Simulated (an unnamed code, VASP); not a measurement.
**LaCu2: VASP beside the unnamed code**

Wanted: the spread between two codes on one cell, functional and k mesh.

Main program and level: unnamed code; plane waves, with VASP 6.6.1 beside it; relaxation of cell and atoms at r2SCAN.

### 1. The starting structure

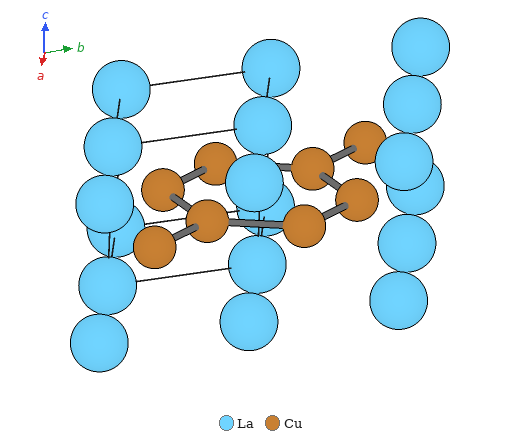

The starting structure, seen slightly off an axis (lanthanum blue, copper orange). 2×2×1 cells are drawn. Some periodic images of atoms are drawn too.

### 2. VASP: relaxation of cell and atoms, r2SCAN

The relaxed volume is the usual yardstick between codes: its relative difference is about their pressure difference at one cell divided by the bulk modulus.

Lines of VASP's logs that name or quote its potential files are left out.

The input, INCAR:

```
SYSTEM = LaCu2
PREC = Accurate
ENCUT = 520
EDIFF = 1E-06
NELM = 100
ISMEAR = -1
SIGMA = 0.05
LREAL = .FALSE.
ALGO = Normal
METAGGA = R2SCAN
LASPH = .TRUE.
NBANDS = 22
LORBIT = 11
LWAVE = .FALSE.
LCHARG = .FALSE.
KPAR = 2
IBRION = 2
NSW = 60
ISIF = 3
EDIFFG = -0.01
```

The input, POSCAR:

```
LaCu2
1.0
    4.3450000000      0.0000000000      0.0000000000
   -2.1725000000      3.7628803794      0.0000000000
    0.0000000000      0.0000000000      3.8190000000
La Cu
1 2
Direct
    0.0000000000      0.0000000000      0.0000000000
    0.3333333333      0.6666666667      0.5000000000
    0.6666666667      0.3333333333      0.5000000000
```

The input, KPOINTS:

```
Automatic mesh
0
Gamma
6 6 6
0 0 0
```

PAW data sets: La and Cu (PBE family, release 64).

Command:

```sh
$ mpirun -np 2 vasp_std
```

Numbers of over 12 decimals in the logs are rounded to 6 here.

Output:

```text
[banner, memory and clock lines left out]
running    2 mpi-ranks, on    1 nodes
 distrk:  each k-point on    1 cores,    2 groups
 distr:  one band on    1 cores,    1 groups

 POSCAR found type information on POSCAR LaCu
 POSCAR found :  2 types and       3 ions
|                                                                             |
|               ----> ADVICE to this user running VASP <----                  |
|                                                                             |
|     You enforced a specific xc type in the INCAR file but a different       |
|     [... a line on the potential file left out ...]
|     I HOPE YOU KNOW WHAT YOU ARE DOING!                                     |
|                                                                             |

 LDA part: xc-table for (None), standard interpolation
 POSCAR, INCAR and KPOINTS ok, starting setup
 FFT: planning ... GRIDC
 FFT: planning ... GRID_SOFT
 FFT: planning ... GRID
 WAVECAR not read
 entering main loop
       N       E                     dE             d eps       ncg     rms          rms(c)
DAV:   1     0.230546479120E+03    0.23055E+03   -0.13285E+04  1232   0.245E+03
DAV:   2    -0.254514993960E+02   -0.25600E+03   -0.23917E+03  1528   0.353E+02
DAV:   3    -0.581360175026E+02   -0.32685E+02   -0.30755E+02  1822   0.172E+02
DAV:   4    -0.621362672948E+02   -0.40002E+01   -0.37066E+01  2344   0.480E+01
DAV:   5    -0.623209996834E+02   -0.18473E+00   -0.17941E+00  2050   0.115E+01    0.189E+01
DAV:   6    -0.591634808850E+02    0.31575E+01   -0.13914E+02  1532   0.251E+02    0.163E+01
DAV:   7    -0.526218967070E+02    0.65416E+01   -0.36439E+01  1602   0.996E+01    0.538E+00
DAV:   8    -0.525993376542E+02    0.22559E-01   -0.27605E+00  2016   0.183E+01    0.460E+00
DAV:   9    -0.520120342448E+02    0.58730E+00   -0.14955E+00  1900   0.220E+01    0.137E+00
DAV:  10    -0.521689033048E+02   -0.15687E+00   -0.22117E+00  2324   0.204E+01    0.291E+00
DAV:  11    -0.520156256170E+02    0.15328E+00   -0.10186E+00  2204   0.182E+01    0.363E-01
DAV:  12    -0.520251851023E+02   -0.95595E-02   -0.78803E-02  2144   0.454E+00    0.417E-01
DAV:  13    -0.520230636870E+02    0.21214E-02   -0.29011E-02  1890   0.329E+00    0.157E-01
DAV:  14    -0.520229659121E+02    0.97775E-04   -0.44886E-03  1894   0.129E+00    0.385E-02
DAV:  15    -0.520230225012E+02   -0.56589E-04   -0.50607E-04  2246   0.213E-01    0.236E-02
DAV:  16    -0.520230237320E+02   -0.12308E-05   -0.45077E-05  2188   0.676E-02    0.206E-02
DAV:  17    -0.520230152909E+02    0.84411E-05   -0.33349E-05  1624   0.115E-01    0.280E-03
DAV:  18    -0.520230165903E+02   -0.12994E-05   -0.35820E-06  1574   0.356E-02    0.407E-03
DAV:  19    -0.520230162507E+02    0.33956E-06   -0.22611E-06  1284   0.288E-02
   1 F= -.52023016E+02 E0= -.52015602E+02  d E =-.520230E+02
[...]
2 F= -.52025017E+02 E0= -.52017697E+02  d E =-.200089E-02
[...]
3 F= -.52025248E+02 E0= -.52017905E+02  d E =-.223181E-02
[...]
4 F= -.52025401E+02 E0= -.52018097E+02  d E =-.153280E-03
[...]
5 F= -.52025444E+02 E0= -.52018157E+02  d E =-.196039E-03
[...]
6 F= -.52025475E+02 E0= -.52018219E+02  d E =-.226453E-03
 curvature:  -1.93 expect dE=-0.962E-04 dE for cont linesearch -0.660E-05
 ZBRENT: bracketing found
 ZBRENT: interpolating
 opt :   2.0904  next Energy=   -52.025477 (dE=-0.229E-03)
 bond charge predicted
       N       E                     dE             d eps       ncg     rms          rms(c)
DAV:   1    -0.520254976174E+02   -0.23630E-04   -0.87029E-04  1970   0.501E-01    0.376E-02
DAV:   2    -0.520254820041E+02    0.15613E-04   -0.18750E-04  1580   0.285E-01    0.260E-02
DAV:   3    -0.520254749141E+02    0.70900E-05   -0.61057E-05  1608   0.185E-01    0.130E-02
DAV:   4    -0.520254736927E+02    0.12214E-05   -0.96700E-06  2056   0.467E-02    0.316E-03
DAV:   5    -0.520254735895E+02    0.10327E-06   -0.46392E-07   942   0.125E-02
   7 F= -.52025474E+02 E0= -.52018212E+02  d E =-.225533E-03
 curvature:  -0.67 expect dE=-0.150E-04 dE for cont linesearch -0.502E-07
 trial: gam= 0.19741 g(F)=  0.874E-44 g(S)=  0.225E-04 ort =-0.401E-05 (trialstep = 0.118E+01)
 search vector abs. value=  0.293E-04
 reached required accuracy - stopping structural energy minimisation
```

Hardware: 2 MPI ranks of Intel Xeon Platinum 8488C (Sapphire Rapids), shared host.

OUTCAR, selected parts (step 2):

```text
ion  position               nearest neighbor table
   1  0.000  0.000  0.000-   2 3.15   3 3.15   2 3.15   3 3.15   2 3.15   2 3.15   3 3.15   3 3.15
                             3 3.15   3 3.15   2 3.15   2 3.15
   2  0.333  0.667  0.500-   3 2.51   3 2.51   3 2.51   1 3.15   1 3.15   1 3.15   1 3.15   1 3.15
                             1 3.15
   3  0.667  0.333  0.500-   2 2.51   2 2.51   2 2.51   1 3.15   1 3.15   1 3.15   1 3.15   1 3.15
                             1 3.15

  LATTYP: Found a hexagonal cell.
 ALAT       =     4.3450000000
 C/A-ratio  =     0.8789413119

 Subroutine GETGRP returns: Found 24 space group operations
 (whereof 24 operations were pure point group operations)

The static configuration has the point symmetry D_6h.

 Found     28 irreducible k-points:

   k-points           NKPTS =     28   k-points in BZ     NKDIM =     28   number of bands    NBANDS=     22

   dimension x,y,z NGX =    32 NGY =   32 NGZ =   28
   dimension x,y,z NGXF=    64 NGYF=   64 NGZF=   56

   ENCUT  =  520.0 eV  38.22 Ry    6.18 a.u.   8.08  8.08  7.10*2*pi/ulx,y,z

   NELECT =      33.0000    total number of electrons

 k-points in reciprocal lattice and weights: Automatic mesh
   0.00000000  0.00000000  0.00000000       0.005
   0.16666667  0.00000000  0.00000000       0.028
   0.33333333  0.00000000  0.00000000       0.028
   0.50000000  0.00000000  0.00000000       0.014
   0.16666667  0.16666667  0.00000000       0.028
   0.33333333  0.16666667  0.00000000       0.056
   0.33333333  0.33333333  0.00000000       0.009
   0.00000000  0.00000000  0.16666667       0.009
   0.16666667  0.00000000  0.16666667       0.056
[...]
0.33333333  0.16666667  0.50000000       0.056
   0.33333333  0.33333333  0.50000000       0.009

 average (electrostatic) potential at core
       1-102.3660       2 -69.3050       3 -69.3050

 E-fermi :   7.5541

 k-point     1 :       0.0000    0.0000    0.0000
  band No.  band energies     occupation
    ...
     11       4.4081      2.00000
     12       4.4084      2.00000
     13       4.6572      2.00000
     14       4.8004      2.00000
     15       4.8004      2.00000
     16       7.8918      0.00233
     17       7.8919      0.00233
     18       8.3130      0.00000
     19       9.5451      0.00000
     20       9.6551      0.00000
    ...

 k-point     2 :       0.1667    0.0000    0.0000
  band No.  band energies     occupation
    ...
     12       4.5686      2.00000
     13       4.6860      2.00000
     14       4.8428      2.00000
     15       4.8631      2.00000
     16       7.2650      1.99385
     17       8.1359      0.00002
     18       8.4051      0.00000
     19       9.5133      0.00000
     20       9.8249      0.00000
     21       9.9418      0.00000
    ...

 k-point     3 :       0.3333    0.0000    0.0000
  band No.  band energies     occupation
    ...
     12       4.5770      2.00000
     13       4.7796      2.00000
     14       4.9606      2.00000
     15       4.9985      2.00000
     16       6.3478      2.00000
     17       8.4534      0.00000
     18       8.6514      0.00000
     19       9.2590      0.00000
     20       9.8094      0.00000
     21       9.9254      0.00000
    ...

  Total       -0.0237900     -0.0237900     -0.0163580      0.0000000     -0.0000000      0.0000000
  in kB       -0.6167607     -0.6167607     -0.4240838      0.0000000     -0.0000000      0.0000000
  external PRESSURE =      -0.5525350 kB  Pullay stress =       0.0000000 kB

  energy-cutoff  :      520.00
  volume of cell :       61.80
      direct lattice vectors                 reciprocal lattice vectors
     4.318258346  0.000000000 -0.000000000     0.231574843  0.133699798  0.000000000
    -2.159129173  3.739721428 -0.000000000    -0.000000000  0.267399596 -0.000000000
    -0.000000000  0.000000000  3.826836851     0.000000000  0.000000000  0.261312420

 POSITION                                       TOTAL-FORCE (eV/Angst)
 -----------------------------------------------------------------------------------
      0.00000      0.00000     -0.00000         0.000000     -0.000000      0.000000
     -0.00000      2.49315      1.91342         0.000000      0.000000      0.000000
      2.15913      1.24657      1.91342        -0.000000      0.000000     -0.000000
 -----------------------------------------------------------------------------------
    total drift:                               -0.000000     -0.000000     -0.000000

  FREE ENERGIE OF THE ION-ELECTRON SYSTEM (eV)
  ---------------------------------------------------
  free  energy   TOTEN  =       -52.0254735895 eV

  energy  without entropy=      -52.0109502170  energy(sigma->0) =      -52.01821190

 reached required accuracy - stopping structural energy minimisation

 total charge
# of ion       s       p       d       f       tot
--------------------------------------------------
    1        2.019   5.644   0.715   0.112   8.491
    2        0.569   0.311   9.156   0.000  10.036
    3        0.569   0.311   9.156   0.000  10.036
--------------------------------------------------
tot          3.158   6.266  19.027   0.112  28.563

[... 3 further parts left out ...]
```

CONTCAR:

```
LaCu2
   1.00000000000000
     4.3182583460051749    0.0000000000000000   -0.0000000000000000
    -2.1591291730025874    3.7397214277020678   -0.0000000000000000
    -0.0000000000000000    0.0000000000000000    3.8268368510554445
  La              Cu
     1     2
Direct
     0.0000000000000000    0.0000000000000000    0.0000000000000000
     0.3333333332999970    0.6666666667000030    0.5000000000000000
     0.6666666667000030    0.3333333332999970    0.5000000000000000
```

### 3. The unnamed code: relaxation of cell and atoms, r2SCAN

The unnamed code runs on its default PAW (the set named soft_2) files.

The same cell, functional, mesh and smearing now go to the unnamed code, which takes its cutoff from its data sets.

The input, input.yaml:

```yaml
crystal:
  lattice:
    - [4.345, 0.0, 0.0]
    - [-2.1725, 3.7628803794, 0.0]
    - [0.0, 0.0, 3.819]
  atoms:
    - { symbol: La, position: [0.0, 0.0, 0.0] }
    - { symbol: Cu, position: [0.3333333333, 0.6666666667, 0.5] }
    - { symbol: Cu, position: [0.6666666667, 0.3333333333, 0.5] }
hamiltonian:
  xc: r2scan
  pseudopotentials: { kind: paw }
kpoints:
  mp_grid: { grid: [6, 6, 6] }
scf:
  occupations: { method: fermi_dirac, width: 0.05 }
relax:
  f_tol: 0.01
  max_steps: 60
  cell: { stress_tol: 0.05 }
output:
  forces: true
  stress: true
```

Command:

```sh
$ dft run input.yaml --threads 4 --pin off --max-ram 9216MiB --backend cpu --events-out ev --progress --plain --runs-dir out
```

Output:

```text
Engine: dft, aarch64-unknown-linux-gnu
Pseudopotentials: kind: paw
Pseudopotential: La, paw, valence charge 11, recommended cutoff 500 eV (meta_gga), La.paw
Pseudopotential: Cu, paw, valence charge 19, recommended cutoff 500 eV (meta_gga), Cu.paw
Functional definition: r2SCAN
  parameter k0 = 0.174
  parameter k1 = 0.065
  parameter a1 = 4.9479
  exchange = r2scan_x(k0 = k0, k1 = k1, a1 = a1)
  correlation = r2scan_c
Crystal: 3 atoms, lattice volume = 62.440 Å³
Basis set: ecut = 500 eV, 1591 PW (Γ), exchange–correlation on 128×128×120 points (64 copies of the dense FFT grid, shifted against one another)
Bands: 30, of which v1, the nominal top of the filled ones, is band 25 counted from 1 (24 counted from 0)
Symmetry: 24 space group operations
Space group: P6/mmm (ITA 191), of the structure as read, at distance tolerance 4.0e-5 Å
k-points: 28 of 216
Non-local potential: La, projectors of the file, l = 0: 3, l = 1: 2, l = 2: 2, l = 3: 3
Non-local potential: Cu, projectors of the file, l = 0: 3, l = 1: 2, l = 2: 3, l = 3: 1
PAW form: soft (Blöchl's): semilocal exchange-correlation on the pseudo side does not see the compensation charge
PAW frozen core: La, regenerated for the run's functional (the file was generated under x = pbe(κ = 0.804, μ = 0.219515), c = pbe(β = 0.066725))
PAW frozen core: Cu, regenerated for the run's functional (the file was generated under x = pbe(κ = 0.804, μ = 0.219515), c = pbe(β = 0.066725))
PAW one-centre angular grid: La, 974 points (default); XC on 160 Gauss nodes
PAW one-centre angular grid: Cu, 590 points (default); XC on 160 Gauss nodes
Initial density: superposition of atomic densities (neutral atoms: chi_scale 0, normalization atom), corrected by the library's trained network
Initial wavefunctions: pseudopotential atomic-orbital guess
Functional: x = r2scan, c = r2scan; τ floored in thin density (d = 2e-4 eV/Å³)
SCF iter   1: F=—  HF=-19527.780150 eV  |F-HF|=—  |Δ(HF+E_count)|=         —  Δρ=3.32e-2  dr2=5.49e-1  dr2_τ=6.61e-3  ethr=1.77e-3  ⟨swp⟩=4.9  Hψ=2909  notcnv=0
preconditioner: auto → Resta (q_TF=auto, 2.620 Å⁻¹)  ε∞=11.9  [insulator: Δε(μ)=0.244 eV  Ē_g=7.920 eV  σ=0.050 eV  W_gap=0.78  n_scr=20 (ndim 8)  ℏωp=26.2 eV  f_vac=0.000  D(μ)=1.59/eV (n_scr^D=8)  ε∞_Penn≈11.9]
SCF iter   2: F=—  HF=-19527.830206 eV  |F-HF|=—  |Δ(HF+E_count)|=   5.01e-2  Δρ=2.68e-2  dr2=2.28e-1  dr2_τ=3.89e-3  ethr=1.12e-3  ⟨swp⟩=3.0  Hψ=1652  notcnv=0  defer=6
SCF iter   3: F=—  HF=-19527.766609 eV  |F-HF|=—  |Δ(HF+E_count)|=   6.36e-2  Δρ=7.50e-3  dr2=5.00e-2  dr2_τ=2.15e-4  ethr=4.64e-4  ⟨swp⟩=2.2  Hψ=1337  notcnv=0  defer=6
SCF iter   4: F=—  HF=-19527.756641 eV  |F-HF|=—  |Δ(HF+E_count)|=   9.97e-3  Δρ=2.19e-3  dr2=1.43e-3  dr2_τ=7.73e-5  ethr=1.02e-4  ⟨swp⟩=3.2  Hψ=1595  notcnv=0  defer=5
SCF iter   5: F=—  HF=-19527.757577 eV  |F-HF|=—  |Δ(HF+E_count)|=   9.36e-4  Δρ=8.11e-4  dr2=5.92e-4  dr2_τ=2.77e-6  ethr=2.93e-6  ⟨swp⟩=2.0  Hψ=1322  notcnv=0  defer=5
SCF iter   6: F=—  HF=-19527.757676 eV  |F-HF|=—  |Δ(HF+E_count)|=   9.90e-5  Δρ=6.28e-4  dr2=3.68e-4  dr2_τ=8.05e-7  ethr=1.21e-6  ⟨swp⟩=2.0  Hψ=1253  notcnv=0  defer=5
SCF iter   7: F=—  HF=-19527.757648 eV  |F-HF|=—  |Δ(HF+E_count)|=   2.80e-5  Δρ=2.93e-4  dr2=9.03e-5  dr2_τ=5.57e-7  ethr=7.50e-7  ⟨swp⟩=1.2  Hψ=842  notcnv=0  defer=5
SCF iter   8: F=—  HF=-19527.757632 eV  |F-HF|=—  |Δ(HF+E_count)|=   1.59e-5  Δρ=2.68e-5  dr2=9.02e-7  dr2_τ=8.94e-9  ethr=1.84e-7  ⟨swp⟩=2.0  Hψ=1145  notcnv=0  defer=5
SCF iter   9: F=—  HF=-19527.757632 eV  |F-HF|=—  |Δ(HF+E_count)|=   3.51e-7  Δρ=1.46e-5  dr2=2.03e-7  dr2_τ=1.28e-9  ethr=1.84e-9  ⟨swp⟩=2.0  Hψ=1260  notcnv=0  defer=5
SCF iter  10: F=-19527.757632 eV  HF=-19527.757632 eV  |F-HF|=1.33e-9  |Δ(HF+E_count)|=   2.84e-8  Δρ=1.61e-6  dr2=1.63e-9  dr2_τ=1.44e-11  ethr=2.04e-10  ⟨swp⟩=4.0  Hψ=2839  notcnv=0
SCF 1 converged in 10 iterations: F = -19527.757632 eV  dr2 = 1.63e-9
  greatest PAW one-centre occupation: 1.000 electrons in one spin orbital (limit 2), on the Cu atom at site 2 (counted from 0), in its partial waves of l = 0
relax step   1: F+E_penalty+E_count = -19527.75763206 eV  Δ(F+E_penalty+E_count) = +0.000e0 eV  max|allowed force component| = 3.855e-17 eV/Å  Δτ_max = 0.0000 Å  P = -0.902 GPa  Ω = 62.440 Å³  (10 SCF iters, dr2 threshold 1.00e-7 eV, accepted)
[...]
relax step   2: F+E_penalty+E_count = -19527.76101968 eV  Δ(F+E_penalty+E_count) = -3.388e-3 eV  max|allowed force component| = 5.281e-17 eV/Å  Δτ_max = 0.0000 Å  P = -0.002 GPa  Ω = 61.720 Å³  energy of the carried Pulay correction = +2.634e-4 eV  (7 SCF iters, dr2 threshold 3.00e-7 eV, accepted)
[...]
relax step   3: F+E_penalty+E_count = -19527.76140858 eV  Δ(F+E_penalty+E_count) = -3.889e-4 eV  max|allowed force component| = 4.009e-17 eV/Å  Δτ_max = 0.0000 Å  P = +0.010 GPa  Ω = 61.768 Å³  energy of the carried Pulay correction = +2.435e-4 eV  (5 SCF iters, dr2 threshold 2.35e-7 eV, accepted)
[...]
relax step   4: F+E_penalty+E_count = -19527.76115562 eV  Δ(F+E_penalty+E_count) = +2.530e-4 eV  max|allowed force component| = 4.433e-17 eV/Å  Δτ_max = 0.0000 Å  P = +0.007 GPa  Ω = 61.768 Å³  stress off target by 1.88e-2 GPa  SCF on the basis re-selected at this cell (its energy is not comparable with the rows above)  (8 SCF iters)
basis re-selected at this cell: Δ(F+E_penalty+E_count) = +2.530e-4 eV, ΔP = -0.004 GPa vs the last step (what re-selecting the basis moved, of the pressure what is left beyond the Pulay correction that the steps carried, after the strain that the cell walked since its last selection, with what the two solves' SCF thresholds leave and, on support functions, any second-order correction that the steps lacked; it is no m [...]
SCF converged after 8 iterations
Free energy (F): -19527.761156 eV
Harris-Foulkes:  -19527.761156 eV  (|F-HF|=3.64e-12)
Internal energy: -19527.746597 eV  (E = F + TS)
E sigma→0 (E₀):  -19527.753876 eV
Entropy (-TS):   -0.014559 eV (-4.853 meV/atom)
Fermi energy:    12.964219 eV
--- Per-component energies (eV) ---
  E_band       = -944.987409
  E_kinetic    = 792.000613
  E_local      = -10986.987709  (includes V_loc(G=0)·N_el)
  E_nonlocal   = 879.051417
  E_hartree    = 4896.153578
  E_xc         = -299.017361
  E_vxc        = -409.500261  (∫ρ·V_xc dr)
  E_paw        = -8790.234869  (= ΣΔE_a)
  E_vpaw       = -1038.590437  (= ΣTr[D̂ρ^β])
  E_aug_tail   = 0.000301  (compensation charges beyond the density's cutoff)
  E_vtau       = 26.731688  (kinetic-family band-sum trace: ∫τ·v_τ [+ j·A + Jᵃ·Aᵃ] dr)
  E_ewald      = -6018.178864
  E_core_change = -0.533704  (= ΣΔE_core)
  E_smearing   = -0.014559  (= −TS)
  E_closure    = 0.000000  (closes the sum)
  Σ components = -19527.761156   (vs F -19527.761156, Δ=0.00e0)
--- Forces (eV/Å), atoms counted from 1 ---
  atom   1  La    -0.00000000    -0.00000000     0.00000000
  atom   2  Cu    -0.00000000     0.00000000     0.00000000
  atom   3  Cu     0.00000000    -0.00000000    -0.00000000
  max |Σ_I F_I| component: 5.78e-18 eV/Å
--- Stress (GPa, compression-positive) ---
        0.000411      -0.000000      -0.000000
        0.000000       0.000411       0.000000
       -0.000000       0.000000       0.018818
  P = ⅓ Tr σ = 0.0065 GPa (0.065 kbar)
--- Relaxed structure (3 steps of the walk, 3 accepted, 1 SCFs on fresh bases) ---
  F+E_penalty+E_count = -19527.76115562 eV   max|allowed force component| = 4.433e-17 eV/Å   (the final SCF, on the basis selected at the relaxed cell)
  cell:  # Å, volume = 61.7678 Å³
    - [4.311699, 0, 0.0]
    - [-2.155849, 3.734041, 0.0]
    - [0.0, 0.0, 3.836497]
  atoms:
    - { symbol: La, position: [0, 0, 0.0] }
    - { symbol: Cu, position: [0.333333, 0.666667, 0.5] }
    - { symbol: Cu, position: [0.666667, 0.333333, 0.5] }
```

Run time: 8.6 s. Hardware: 4 threads of Arm Neoverse V1, shared host; peak memory 0.5 GiB; 31 s of CPU time.

### 4. Differences

Known differences besides the PAW data sets themselves: VASP keeps PBE cores, the unnamed code makes them for the functional; both relaxations stop at a tolerance, which leaves soft axes loose, and VASP keeps its plane-wave basis; the data sets hold 49 valence electrons in the unnamed code (default PAW (the set named soft_2) files) and 33 in VASP; the cutoff is 500 eV in the unnamed code and 520 eV in VASP; the unnamed code adds a Pulay correction to the stress that steers its cell, VASP none. Total energies have different zeros and are not compared.

Both answers:

```tsv
quantity	unnamed code	VASP	difference
volume (Å³)	61.77	61.80	-0.05 %
edge a after relaxation, in the typed setting (Å)	4.312	4.318	-0.15 %
edge c after relaxation, in the typed setting (Å)	3.837	3.827	+0.25 %
```

The walks stopped with 0.01 GPa left in the unnamed code and -0.06 GPa in VASP; each walk ends within a tolerance, so the volume difference is uncertain by about these residues over the bulk modulus, most in soft cells.

### 5. Summary of results

- difference in edge c after relaxation, in the typed setting (relaxation of cell and atoms, r2SCAN): 0.25 %

In words: The difference in edge c after relaxation, in the typed setting is 0.25 % (relaxation of cell and atoms, r2SCAN), within the 1.2 % picked in this series as the mark of a large difference, as far as the stopping tolerances let one tell. Differences of this kind measure data sets and numerical settings, not the functional's error against experiment.

[Lines on the potential files, build, host, timing and source positions are cut from VASP's logs without a mark.]

[Logs are printed without paths, hosts, clocks, repeated set-up lines and the standing remarks that a program may print on its own settings, such as how far it seeks lower states.]

[Hosts, paths, dates, database ids (printed as entryN), source tags and the programs' standing remarks are cut or masked in the printed files.]
